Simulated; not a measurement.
## Angle-resolved view of bilayer Zr2HBr2

Aim: the bands that angle-resolved photoemission would see on bilayer Zr2HBr2, and the vacuum level.

Method: DFT, PBE, plane-wave PAW, default files, scalar-relativistic.

**1. The structure**

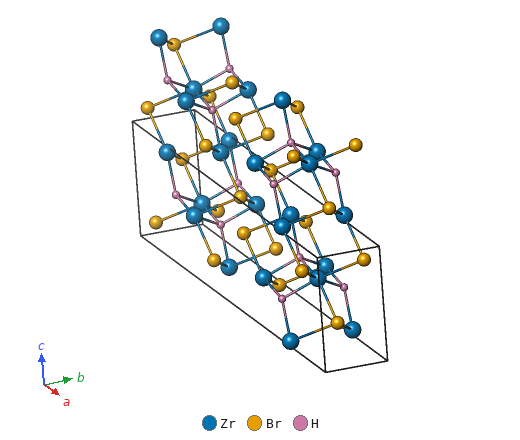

The cell as given, slightly off an axis (zirconium blue, bromine orange, hydrogen pink). 1×1×2 cells are drawn. This picture shows the conventional cell, with its axes. Some periodic images of atoms are drawn too.

**2. The crystal that the slab is cut from**

The crystal itself, as given and without relaxation, is the reference for what the surface changes.

The input, input.yaml:

```yaml
crystal:
  lattice:
    - [10.224067, -1.766747, 0.0]
    - [10.224067, 1.766747, 0.0]
    - [-1.039708, 0.0, 5.88503]
  atoms:
    - { symbol: Zr, position: [0.315605, 0.315605, 0.549683] }
    - { symbol: Zr, position: [0.684395, 0.684395, 0.450317] }
    - { symbol: Zr, position: [0.186789, 0.186789, 0.95104] }
    - { symbol: Zr, position: [0.813211, 0.813211, 0.04896] }
    - { symbol: Br, position: [0.409379, 0.409379, 0.274185] }
    - { symbol: Br, position: [0.590621, 0.590621, 0.725815] }
    - { symbol: Br, position: [0.092805, 0.092805, 0.226949] }
    - { symbol: Br, position: [0.907195, 0.907195, 0.773051] }
    - { symbol: H, position: [0.218107, 0.218107, 0.61776] }
    - { symbol: H, position: [0.781893, 0.781893, 0.38224] }
kpoints:
  mp_grid: { grid: [8, 8, 4] }
scf:
  occupations: { method: fermi_dirac, width: 0.05 }
  n_extra_bands: 4
hamiltonian:
  xc: pbe
  pseudopotentials: { kind: paw }
output:
  forces: true
  stress: true
```

Command:

```
dft run input.yaml --threads 8 --pin off --max-ram 20480MiB --backend cpu --events-out ev --progress --plain --runs-dir out
```

Numbers of over 12 decimals in the logs are rounded to 6 here.

The program printed:

```text
basis.fft_grid_basis auto: the FFT boxes are laid along the combinations [[1, -1, 0], [0, 1, 0], [0, 0, 1]] of the cell's own vectors, 3.533, 10.376 and 5.976 Å long. The dense box has 24×72×40 points. Along the cell's own vectors, as sized, it would have 72×72×40, 3.00 times as many. Of the 4 symmetry operations that the crystal satisfies within crystal.symmetry.tolerance (time reversal apart; of a slab, those that  [...]
scf.n_extra_bands = 4 over 39 filled bands (N_el = 78.0): the run solves 43 bands
Engine: dft, x86_64-unknown-linux-gnu
Pseudopotentials: kind: paw
Pseudopotential: Zr, paw, valence charge 12, recommended cutoff 420 eV (normal), Zr.paw
Pseudopotential: Br, paw, valence charge 7, recommended cutoff 420 eV (normal), Br.paw
Pseudopotential: H, paw, valence charge 1, recommended cutoff 420 eV (normal), H.paw
Functional definition: PBE
  parameter kappa = 0.804
  parameter beta = 0.066725
  exchange = pbe_x(kappa = kappa, mu = beta*pi^2/3)
  correlation = pbe_c(beta = beta)
Crystal: 10 atoms, lattice volume = 212.607 Å³
Basis set: ecut = 420 eV, 4143 PW (Γ), FFT grids on a1−a2, a2, a3, exchange–correlation on 48×144×80 points (8 copies of the dense FFT grid, shifted against one another)
Bands: 43, of which v1, the nominal top of the filled ones, is band 39 counted from 1 (38 counted from 0)
Symmetry: 4 space group operations
Space group: C2/m (ITA 12), of the structure as read, at distance tolerance 6.0e-5 Å
k-points: 78 of 256
Non-local potential: Zr, projectors of the file, l = 0: 3, l = 1: 2, l = 2: 2, l = 3: 2
Non-local potential: Br, projectors of the file, l = 0: 2, l = 1: 2, l = 2: 2
Non-local potential: H, projectors of the file, l = 0: 2, l = 1: 1
PAW form: soft (Blöchl's): semilocal exchange-correlation on the pseudo side does not see the compensation charge
PAW one-centre angular grid: Zr, 590 points (default); XC on 64 Gauss nodes
PAW one-centre angular grid: Br, 110 points (default); XC on 64 Gauss nodes
PAW one-centre angular grid: H, 110 points (default); XC on 64 Gauss nodes
Initial density: superposition of atomic densities (neutral atoms: chi_scale 0, normalization atom), corrected by the library's trained network
Initial wavefunctions: pseudopotential atomic-orbital guess
Functional: x = pbe(κ = 0.804, μ = 0.219515), c = pbe(β = 0.066725)
SCF iter   1: F=—  HF=-27909.204082 eV  |F-HF|=—  |Δ(HF+E_count)|=         —  Δρ=5.10e-3  dr2=1.08e-1  ethr=1.77e-3  ⟨swp⟩=7.8  Hψ=14549  notcnv=0
preconditioner: auto → LDOS  [metal: Δε(μ)=0.014 eV  Ē_g=7.232 eV  σ=0.050 eV  W_gap=0.07  n_scr=44 (ndim 8)  ℏωp=17.3 eV  f_vac=0.065  D(μ)=2.29/eV (n_scr^D=10)  β→1.0]
SCF iter   2: F=—  HF=-27909.208590 eV  |F-HF|=—  |Δ(HF+E_count)|=   4.51e-3  Δρ=3.26e-3  dr2=1.03e-1  ethr=1.39e-4  ⟨swp⟩=3.3  Hψ=6593  notcnv=0
SCF iter   3: F=—  HF=-27909.195471 eV  |F-HF|=—  |Δ(HF+E_count)|=   1.31e-2  Δρ=6.83e-4  dr2=3.49e-3  ethr=1.32e-4  ⟨swp⟩=2.2  Hψ=4789  notcnv=0
SCF iter   4: F=—  HF=-27909.195243 eV  |F-HF|=—  |Δ(HF+E_count)|=   2.28e-4  Δρ=2.22e-4  dr2=2.58e-4  ethr=4.48e-6  ⟨swp⟩=2.0  Hψ=4794  notcnv=0
SCF iter   5: F=—  HF=-27909.195206 eV  |F-HF|=—  |Δ(HF+E_count)|=   3.68e-5  Δρ=6.17e-5  dr2=1.08e-5  ethr=3.31e-7  ⟨swp⟩=2.0  Hψ=4969  notcnv=0
SCF iter   6: F=—  HF=-27909.195289 eV  |F-HF|=—  |Δ(HF+E_count)|=   8.28e-5  Δρ=2.08e-5  dr2=9.73e-7  ethr=1.39e-8  ⟨swp⟩=2.2  Hψ=6159  notcnv=0
SCF iter   7: F=-27909.195289 eV  HF=-27909.195289 eV  |F-HF|=3.32e-8  |Δ(HF+E_count)|=   2.93e-7  Δρ=7.52e-6  dr2=9.38e-8  ethr=1.28e-10  ⟨swp⟩=5.1  Hψ=14390  notcnv=0
SCF 1 converged in 7 iterations: F = -27909.195289 eV  dr2 = 9.38e-8
  greatest PAW one-centre occupation: 0.996 electrons in one spin orbital (limit 2), on the Zr atom at site 3 (counted from 0), in its partial waves of l = 0
SCF converged after 7 iterations
Free energy (F): -27909.195289 eV
Harris-Foulkes:  -27909.195289 eV  (|F-HF|=3.32e-8)
Internal energy: -27909.175109 eV  (E = F + TS)
E sigma→0 (E₀):  -27909.185199 eV
Entropy (-TS):   -0.020180 eV (-2.018 meV/atom)
Fermi energy:    9.469327 eV
--- Per-component energies (eV) ---
  E_band       = -600.626966
  E_kinetic    = 1893.695564
  E_local      = -5720.924731  (includes V_loc(G=0)·N_el)
  E_nonlocal   = 603.417954
  E_hartree    = 2097.637927
  E_xc         = -1723.942843
  E_vxc        = -1203.395181  (∫ρ·V_xc dr)
  E_paw        = -20803.625419  (= ΣΔE_a)
  E_vpaw       = -368.692045  (= ΣTr[D̂ρ^β])
  E_aug_tail   = -0.002292  (compensation charges beyond the density's cutoff)
  E_ewald      = -4255.431268
  E_smearing   = -0.020180  (= −TS)
  E_closure    = -0.000000  (closes the sum)
  Σ components = -27909.195289   (vs F -27909.195289, Δ=0.00e0)
--- Forces (eV/Å), atoms counted from 1 ---
  atom   1  Zr    -0.16865799     0.00000000    -0.03952119
  atom   2  Zr     0.16865799     0.00000000     0.03952119
  atom   3  Zr    -0.04264726     0.00000000    -0.08191525
  atom   4  Zr     0.04264726     0.00000000     0.08191525
  atom   5  Br    -0.09059070     0.00000000    -0.05926642
  atom   6  Br     0.09059070     0.00000000     0.05926642
  atom   7  Br     0.08620701     0.00000000     0.02819208
  atom   8  Br    -0.08620701     0.00000000    -0.02819208
  atom   9  H     -0.03607345     0.00000000     0.01824547
  atom  10  H      0.03607345     0.00000000    -0.01824547
  max |Σ_I F_I| component: 2.78e-17 eV/Å
--- Stress (GPa, compression-positive) ---
       -0.532813       0.000000      -0.149004
        0.000000       0.245592       0.000000
       -0.149004       0.000000      -0.695173
  P = ⅓ Tr σ = -0.3275 GPa (-3.275 kbar)
```

Wall time 3.2 s (8 threads of AMD EPYC 9B45 (Zen 5), shared host); peak memory 1.1 GiB.

This step gave:

| Property | Result |
| --- | --- |
| free energy | -27909.1953 eV |
| energy at zero smearing | -27909.1852 eV |
| smearing term TS | 0.02018 eV |
| Fermi energy | 9.469 eV |
| symmetry operations | 4 |
| pressure | -0.3275 GPa |

Forces of up to 0.17 eV/Å remain, so this geometry is not at rest at this level.

**3. Relaxing the atoms**

System of this step: Zr2HBr2. The cell holds 20 atoms: 8 Br, 8 Zr and 4 H. Cell: a = 3.533 Å, b = 5.976 Å, c = 31.487 Å, α = 90.0°, β = 90.0°, γ = 90.0°. It derives from Zr2HBr2. How the cell was made: sheets cut from a layered crystal; 2 sheets. Regions: L1, 2 atoms (2 Br); L2, 2 atoms (2 Zr); L3, 1 atom (1 H); mid, 4 atoms (4 Br); rest, 11 atoms (3 H, 6 Zr and 2 Br). Vacuum lies along c.

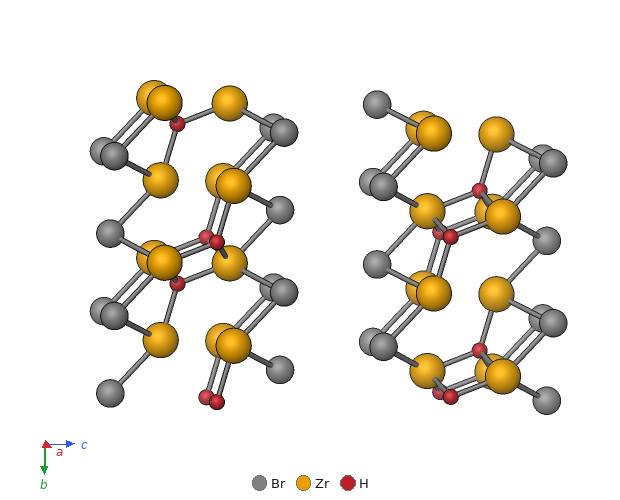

The cell of this step (bromine grey, zirconium orange, hydrogen red). 1×2×1 cells are drawn. Some periodic images of atoms are drawn too.

Levels and vacuum steps follow bond lengths, so the atoms are relaxed first. A dispersion term is on, which sets the spacing of the sheets.

The input, input.yaml:

```yaml
crystal:
  lattice:
    - [3.533494, 0.0, 0.0]
    - [0.0, 5.976166901, 0.0]
    - [0.0, 0.0, 31.4867556837]
  atoms:
    - { symbol: Br, position: [0.0, 0.435213074, 0.761804612] }
    - { symbol: Br, position: [0.5, 0.93537916, 0.760407908] }
    - { symbol: Zr, position: [0.0, 0.766532647, 0.701834594] }
    - { symbol: Zr, position: [0.5, 0.267234742, 0.700303592] }
    - { symbol: H, position: [0.5, 0.61915765, 0.680275215] }
    - { symbol: H, position: [0.0, 0.892648035, 0.639483018] }
    - { symbol: Zr, position: [0.0, 0.244570943, 0.619454641] }
    - { symbol: Zr, position: [0.5, 0.745273038, 0.617923639] }
    - { symbol: Br, position: [0.0, 0.576426525, 0.559350326] }
    - { symbol: Br, position: [0.5, 0.076592611, 0.557953622] }
    - { symbol: Br, position: [0.5, 0.732851937, 0.442046378] }
    - { symbol: Br, position: [0.0, 0.233018023, 0.440649674] }
    - { symbol: Zr, position: [0.5, 0.06417151, 0.382076361] }
    - { symbol: Zr, position: [0.0, 0.564873605, 0.380545359] }
    - { symbol: H, position: [0.0, 0.916796513, 0.360516982] }
    - { symbol: H, position: [0.5, 0.190286898, 0.319724785] }
    - { symbol: Zr, position: [0.5, 0.542209806, 0.299696408] }
    - { symbol: Zr, position: [0.0, 0.042911901, 0.298165406] }
    - { symbol: Br, position: [0.5, 0.874065388, 0.239592092] }
    - { symbol: Br, position: [0.0, 0.374231474, 0.238195388] }
kpoints:
  mp_grid: { grid: [8, 6, 1] }
scf:
  occupations: { method: fermi_dirac, width: 0.05 }
  n_extra_bands: 16
hamiltonian:
  xc: pbe
  pseudopotentials: { kind: paw }
  dispersion: d3bj
output:
  forces: true
  write_potential: true
  volumetric_format: []
relax:
  f_tol: 0.03
  max_steps: 45
```

The program printed:

```text
[...]
Crystal: 20 atoms, lattice volume = 664.898 Å³
Basis set: ecut = 420 eV, 12973 PW (Γ), exchange–correlation on 48×80×432 points (8 copies of the dense FFT grid, shifted against one another)
Bands: 94, of which v1, the nominal top of the filled ones, is band 78 counted from 1 (77 counted from 0)
Symmetry: 4 space group operations
[...]
k-points: 20 of 48
[...]
SCF iter   1: F=—  HF=-55824.291489 eV  |F-HF|=—  |Δ(HF+E_count)|=         —  Δρ=4.10e-3  dr2=2.44e-1  ethr=1.77e-3  ⟨swp⟩=8.2  Hψ=8586  notcnv=0  defer=12
[...]
SCF iter   6: F=-55824.282139 eV  HF=-55824.282139 eV  |F-HF|=3.52e-7  |Δ(HF+E_count)|=   2.23e-6  Δρ=1.33e-5  dr2=1.21e-6  ethr=8.62e-9  ⟨swp⟩=10.2  Hψ=17795  notcnv=0
SCF 1 converged in 6 iterations: F = -55824.282139 eV  dr2 = 1.21e-6
[...]
relax step   1: F+E_penalty+E_count = -55824.28213906 eV  Δ(F+E_penalty+E_count) = +0.000e0 eV  max|allowed force component| = 2.654e-1 eV/Å  Δτ_max = 0.0000 Å  (6 SCF iters, dr2 threshold 2.25e-5 eV, accepted)
[...]
iter 1 solved again at ethr=4.88e-4 eV; its pass at ethr=3.10e-3 eV (dr2=7.61e-1 eV) is discarded
[...]
SCF iter   7: F=-55823.929275 eV  HF=-55823.929275 eV  |F-HF|=2.41e-7  |Δ(HF+E_count)|=   2.88e-6  Δρ=7.35e-6  dr2=3.36e-7  ethr=2.82e-9  ⟨swp⟩=11.9  Hψ=16863  notcnv=0
SCF 2 converged in 7 iterations: F = -55823.929275 eV  dr2 = 3.36e-7
relax step   2: F+E_penalty+E_count = -55823.92927475 eV  Δ(F+E_penalty+E_count) = +3.529e-1 eV  max|allowed force component| = 1.291e0 eV/Å  Δτ_max = 0.1936 Å  (7 SCF iters, dr2 threshold 4.40e-6 eV, rejected (line search))
SCF iter   1: F=—  HF=-55824.385327 eV  |F-HF|=—  |Δ(HF+E_count)|=         —  Δρ=5.31e-3  dr2=2.88e-1  ethr=2.04e-3  ⟨swp⟩=4.4  Hψ=4172  notcnv=0  defer=58
[...]
SCF iter   8: F=-55824.341066 eV  HF=-55824.341066 eV  |F-HF|=1.58e-8  |Δ(HF+E_count)|=   8.66e-8  Δρ=1.03e-6  dr2=6.73e-9  ethr=6.41e-11  ⟨swp⟩=10.1  Hψ=14283  notcnv=0
SCF 3 converged in 8 iterations: F = -55824.341066 eV  dr2 = 6.73e-9
relax step   3: F+E_penalty+E_count = -55824.34106612 eV  Δ(F+E_penalty+E_count) = -5.893e-2 eV  max|allowed force component| = 1.588e-1 eV/Å  Δτ_max = 0.0936 Å  (8 SCF iters, accepted)
[...]
relax step   4: F+E_penalty+E_count = -55824.36114306 eV  Δ(F+E_penalty+E_count) = -2.008e-2 eV  max|allowed force component| = 1.963e-1 eV/Å  Δτ_max = 0.1000 Å  (7 SCF iters, dr2 threshold 1.58e-6 eV, accepted)
[...]
relax step   5: F+E_penalty+E_count = -55824.40385934 eV  Δ(F+E_penalty+E_count) = -4.272e-2 eV  max|allowed force component| = 4.559e-2 eV/Å  Δτ_max = 0.1459 Å  (6 SCF iters, dr2 threshold 1.38e-5 eV, accepted)
[...]
relax step   6: F+E_penalty+E_count = -55824.40837100 eV  Δ(F+E_penalty+E_count) = -4.512e-3 eV  max|allowed force component| = 3.533e-2 eV/Å  Δτ_max = 0.0554 Å  (7 SCF iters, accepted)
SCF iter   1: F=—  HF=-55824.409461 eV  |F-HF|=—  |Δ(HF+E_count)|=         —  Δρ=5.48e-4  dr2=3.75e-3  ethr=3.30e-5  ⟨swp⟩=2.0  Hψ=3341  notcnv=0  defer=79
[...]
SCF iter   6: F=-55824.409391 eV  HF=-55824.409391 eV  |F-HF|=6.96e-9  |Δ(HF+E_count)|=   1.66e-8  Δρ=1.71e-6  dr2=3.02e-8  ethr=6.41e-11  ⟨swp⟩=9.1  Hψ=15194  notcnv=0
SCF 7 converged in 6 iterations: F = -55824.409391 eV  dr2 = 3.02e-8
relax step   7: F+E_penalty+E_count = -55824.40939073 eV  Δ(F+E_penalty+E_count) = -1.020e-3 eV  max|allowed force component| = 5.486e-3 eV/Å  Δτ_max = 0.0113 Å  (6 SCF iters, accepted)
NSCF: frozen V_eff on 20 k-points
the band table was solved once a step of the walk had ended and its energy, with any forces and stress, was formed, with the checks that follow a solve (9782 applications of the Hamiltonian). They found nothing against the state; the energy, forces and stress were not computed again (output.eigenvalues in the input reference)
WARN: The input density's exchange-correlation potential varies sharply where the density is thin. Do not read a vacuum level from v_tot or v_xc, or from such a field of the output density. On a cell that repeats whose density bears no net charge and no dipole along the vacuum's axis use v_es (v_loc + v_h of the components); under efield.dipole_correction with no amplitude use v_es + v_field, which holds any external [...]
SCF converged after 6 iterations
Free energy (F): -55824.409391 eV
[...]
Internal energy: -55824.359180 eV  (E = F + TS)
E sigma→0 (E₀):  -55824.384286 eV
Entropy (-TS):   -0.050210 eV (-2.511 meV/atom)
Fermi energy:    4.688890 eV
[...]
--- Forces (eV/Å), atoms counted from 1 ---
  atom   1  Br     0.00000000     0.00340107    -0.00109037
  atom   2  Br     0.00000000    -0.00291471     0.00119922
  atom   3  Zr     0.00000000     0.00031694     0.00335899
  atom   4  Zr     0.00000000     0.00073984    -0.00108717
  atom   5  H      0.00000000    -0.00028236    -0.00110687
  atom   6  H      0.00000000     0.00045870     0.00095335
  atom   7  Zr     0.00000000    -0.00170902     0.00255288
  atom   8  Zr     0.00000000     0.00009095    -0.00258784
  atom   9  Br     0.00000000     0.00188441     0.00043283
  atom  10  Br     0.00000000    -0.00318917     0.00548648
  atom  11  Br     0.00000000     0.00318917    -0.00548648
  atom  12  Br     0.00000000    -0.00188441    -0.00043283
  atom  13  Zr     0.00000000    -0.00009095     0.00258784
  atom  14  Zr     0.00000000     0.00170902    -0.00255288
  atom  15  H      0.00000000    -0.00045870    -0.00095335
  atom  16  H      0.00000000     0.00028236     0.00110687
  atom  17  Zr     0.00000000    -0.00073984     0.00108717
  atom  18  Zr     0.00000000    -0.00031694    -0.00335899
  atom  19  Br     0.00000000     0.00291471    -0.00119922
  atom  20  Br     0.00000000    -0.00340107     0.00109037
  max |Σ_I F_I| component: 1.52e-18 eV/Å
--- Band table (eV; the first three rows and the last of 20) ---
  k-point 0: bands = [... 74 lower, 4.5327, 4.5693, 5.0110, 5.0315, 5.2578, 5.2833, 5.3746, 5.3976, ... 12 higher]
  k-point 1: bands = [... 74 lower, 4.5959, 4.6327, 4.9659, 4.9810, 5.2268, 5.2504, 5.3442, 5.3724, ... 12 higher]
  k-point 2: bands = [... 74 lower, 4.5420, 4.5761, 4.8774, 4.9106, 5.0078, 5.0171, 5.3812, 5.3969, ... 12 higher]
  k-point 19: bands = [... 74 lower, 3.5353, 3.5597, 4.0868, 4.0872, 4.0985, 4.0999, 6.7986, 6.8100, ... 12 higher]
--- Relaxed structure (7 steps of the walk, 6 accepted, 0 SCFs on fresh bases) ---
  F+E_penalty+E_count = -55824.40939073 eV   max|allowed force component| = 5.486e-3 eV/Å
  atoms:
    - { symbol: Br, position: [0, 0.431977, 0.750593] }
    - { symbol: Br, position: [0.5, 0.931946, 0.748907] }
    - { symbol: Zr, position: [0, 0.763370, 0.690802] }
    - { symbol: Zr, position: [0.5, 0.265256, 0.689979] }
    - { symbol: H, position: [0.5, 0.612803, 0.670974] }
    - { symbol: H, position: [0, 0.895830, 0.629386] }
    - { symbol: Zr, position: [0, 0.243811, 0.610490] }
    - { symbol: Zr, position: [0.5, 0.745110, 0.609556] }
    - { symbol: Br, position: [0, 0.576732, 0.551606] }
    - { symbol: Br, position: [0.5, 0.076988, 0.550132] }
    - { symbol: Br, position: [0.5, 0.732457, 0.449868] }
    - { symbol: Br, position: [0, 0.232713, 0.448394] }
    - { symbol: Zr, position: [0.5, 0.064334, 0.390444] }
    - { symbol: Zr, position: [0, 0.565634, 0.389510] }
    - { symbol: H, position: [0, 0.913615, 0.370614] }
    - { symbol: H, position: [0.5, 0.196641, 0.329026] }
    - { symbol: Zr, position: [0.5, 0.544188, 0.310021] }
    - { symbol: Zr, position: [0, 0.046074, 0.309198] }
    - { symbol: Br, position: [0.5, 0.877498, 0.251093] }
    - { symbol: Br, position: [0, 0.377468, 0.249407] }
```

It took 29 s on 8 threads; peak memory 3.3 GiB; 3.7 min of CPU time.

The steps of the relaxation:

| step | energy less that of the first step (eV) | largest force component (eV/Å) |
| --- | --- | --- |
| 1 | 0.0000 | 0.2654 |
| 2 | 0.3529 | 1.2908 |
| 3 | -0.0589 | 0.1588 |
| 4 | -0.0790 | 0.1963 |
| 5 | -0.1217 | 0.0456 |
| 6 | -0.1262 | 0.0353 |
| 7 | -0.1273 | 0.0055 |

Relaxation step 2 was tried and not accepted.

Forces are held to the 4 operations that the run works with; a distortion that breaks them can't arise in this run.

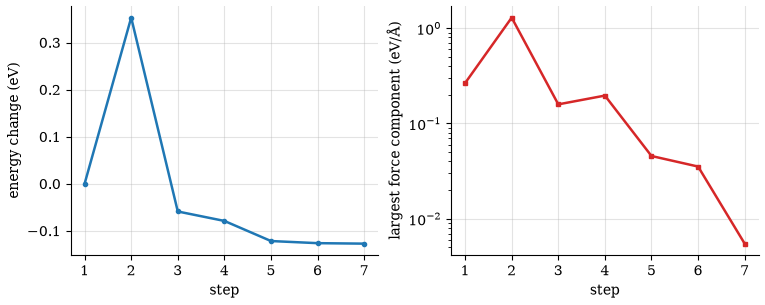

Energy and largest force along the relaxation.

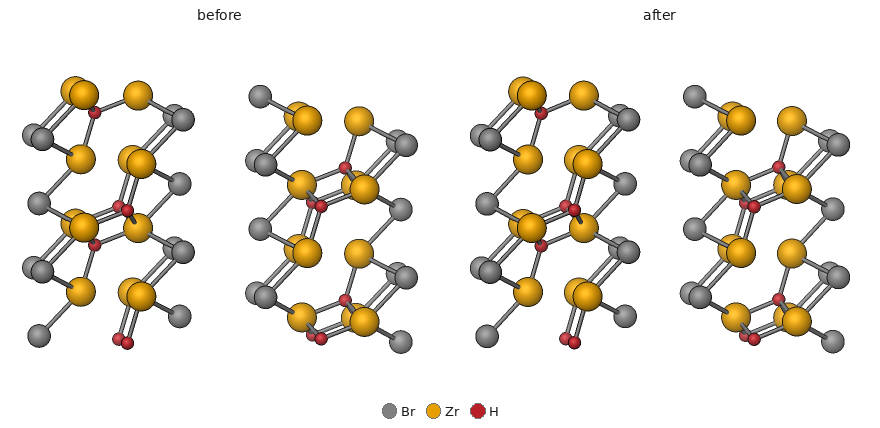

The structure before and after the relaxation, drawn at the same scale.

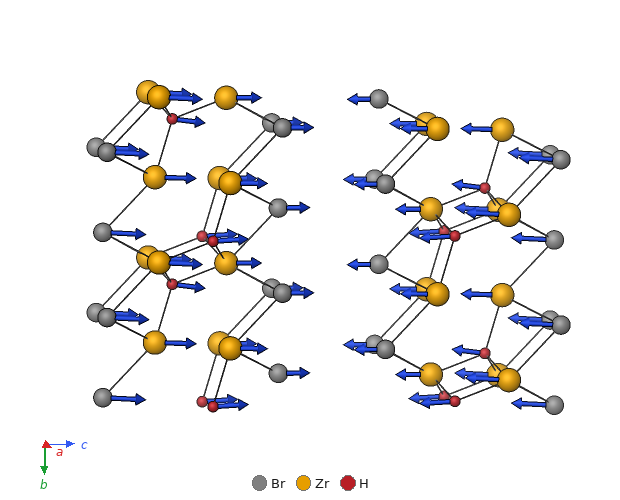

Displacements in the relaxation, exaggerated; the longest in the cell stands for 0.36 Å. 1×2×1 cells are drawn. Some periodic images of atoms are drawn too.

The atoms that moved most (Å):

| atom | dx | dy | dz | length |
| --- | --- | --- | --- | --- |
| Br19 | 0.000 | 0.021 | 0.362 | 0.363 |
| Br2 | 0.000 | -0.021 | -0.362 | 0.363 |
| Br20 | 0.000 | 0.019 | 0.353 | 0.354 |
| Br1 | 0.000 | -0.019 | -0.353 | 0.354 |
| Zr18 | 0.000 | 0.019 | 0.347 | 0.348 |
| Zr3 | 0.000 | -0.019 | -0.347 | 0.348 |
| Zr4 | 0.000 | -0.012 | -0.325 | 0.325 |
| Zr17 | 0.000 | 0.012 | 0.325 | 0.325 |

Numbers from this step:

- free energy: -55824.4094 eV
- energy at zero smearing: -55824.3843 eV
- smearing term TS: 0.05021 eV
- Fermi energy: 4.689 eV
- work function, upper face: 3.783 eV
- work function, lower face: 3.783 eV

The relaxation ends 6.4 meV an atom lower, with a largest force component of 0.0055 eV/Å.

(Part 1 of 3 ends here.)

[Logs are printed without paths, hosts, clocks, repeated set-up lines and the standing remarks that a program may print on its own settings, such as how far it seeks lower states.]

[Hosts, paths, dates, database ids (printed as entryN), source tags and the programs' standing remarks are cut or masked in the printed files.]

[Maps of the electrostatic potential energy from the program leave out the sawtooth potential of an applied field or a dipole correction, so their vacuum need not be flat; work functions include it.]
